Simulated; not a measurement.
## Run report: C₂H₃FSi, single-point calculation

C₂H₃FSi, computed with RKS wB97M-V/def2-TZVPP.

The geometry is a minimum found at another level. The geometry comes from this level: PBE0-D4/def2-TZVP.

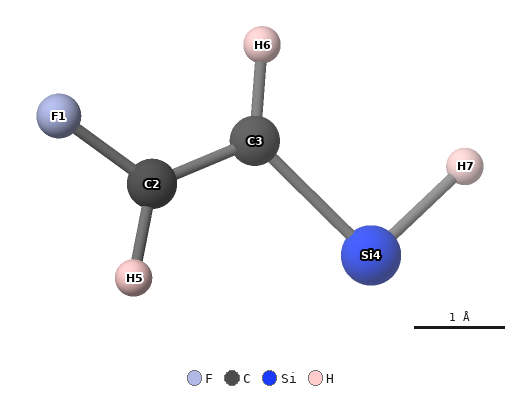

Figure 1. The input geometry (ball-and-stick view, seen at a tilt; atoms are numbered from 1 in the order of the input). Bond lengths as drawn: C–C 1.33 Å, C–F 1.33 Å, C–H 1.09 Å, C–Si 1.86 Å and H–Si 1.53 Å.

## The input
```yaml
crystal:
  periodic: [false, false, false]
  atoms:
    - {symbol: F, position_ang: [0.051267, -1.735733, 1.431775]}
    - {symbol: C, position_ang: [-0.267540, -0.993229, 0.380013]}
    - {symbol: C, position_ang: [0.226938, 0.225672, 0.159625]}
    - {symbol: Si, position_ang: [-0.385898, 1.050781, -1.391785]}
    - {symbol: H, position_ang: [-0.975728, -1.503553, -0.269170]}
    - {symbol: H, position_ang: [0.929128, 0.625405, 0.886285]}
    - {symbol: H, position_ang: [0.421842, 2.330647, -1.196742]}
basis:
  gaussian: {orbitals: def2-TZVPP}
hamiltonian: {xc: {name: wB97M-V}}
```

Hardware: 2 threads of Intel Xeon @ 2.50GHz, 11 GiB of memory available, shared host.

Run as:
```bash
dft run in.yaml --threads 2 --pin off --events-out ev --progress --plain --max-ram 4352MiB
```

## The program's output
```
Functional definition: wB97M-V
  name "wB97M-V"
  cite "Mardirossian & Head-Gordon, J. Chem. Phys. 144, 214110 (2016) doi:10.1063/1.4952647"
  cite "Becke, J. Chem. Phys. 107, 8554 (1997) doi:10.1063/1.475007"
  cite "Vydrov & Van Voorhis, J. Chem. Phys. 133, 244103 (2010) doi:10.1063/1.3521275"
  # Of w^i u^j: cxij and so on, Table III.
  parameter omega = 0.3/bohr
  parameter cx = 0.15
  parameter cx01 = 1.007
  parameter cx10 = 0.259
  parameter css00 = 0.443
  parameter css04 = -1.437
  parameter css10 = -4.535
  parameter css20 = -3.390
  parameter css43 = 4.278
  parameter cos00 = 1.000
  parameter cos10 = 1.358
  parameter cos20 = 2.924
  parameter cos21 = -8.812
  parameter cos60 = -1.390
  parameter cos61 = 9.142
  parameter b = 6.0
  parameter c = 0.01
  gx(w, u) = 1 - cx + cx01*u + cx10*w
  gss(w, u) = css00 + css04*u^4 + css10*w + css20*w^2 + css43*w^4*u^3
  gos(w, u) = cos00 + cos10*w + (cos20 + cos21*u)*w^2 + (cos60 + cos61*u)*w^6
  exchange = spin_sum(e_x_unif_sr(omega)*gx(b97_w, b97_u_x)) + cx*exact_x_sr(omega) + exact_x_lr(omega)
  correlation = spin_sum(e_c_pw_mod_same_spin*gss(b97_w, b97_u_same))
      + integral(e_c_pw_mod_opposite_spin*gos(b97_w_opposite, b97_u_opposite)) + vv10(b, c)
984 factors; their error is unknown
220 factors; integrals over basis functions are off by at most 1.3e-5 eV
mean field evaluation 1: about -12711.7306 eV, gradient 3.9e1 eV
mean field evaluation 2: about -12712.7860 eV, gradient 3.2e1 eV
mean field evaluation 4: about -12715.0234 eV, gradient 1.7e0 eV
mean field evaluation 8: about -12715.0377 eV, gradient 7.5e-2 eV
mean field evaluation 16: about -12715.0417 eV, gradient 4.4e-5 eV
mean field -12715.04169620 eV, -467.2691637705 hartree, gradient 4.4e-5 eV, S^2 0.000000; 0 other end points of the search recorded, 0 dependent functions left out
reference -12715.04173726 eV, -467.2691652793 hartree; 19, 19 occupied and 158, 158 virtual orbitals, 984 factors
Total energy: -12715.04173726 eV, -467.2691652793 hartree
```

## Key numbers

| quantity | value |
| --- | --- |
| outcome | converged |
| total energy | −12715.0417 eV |
| SCF solution under orbital rotations | stable |
| wall time | 9 s (CPU time 17 s) |
| peak memory | 0.46 GiB |
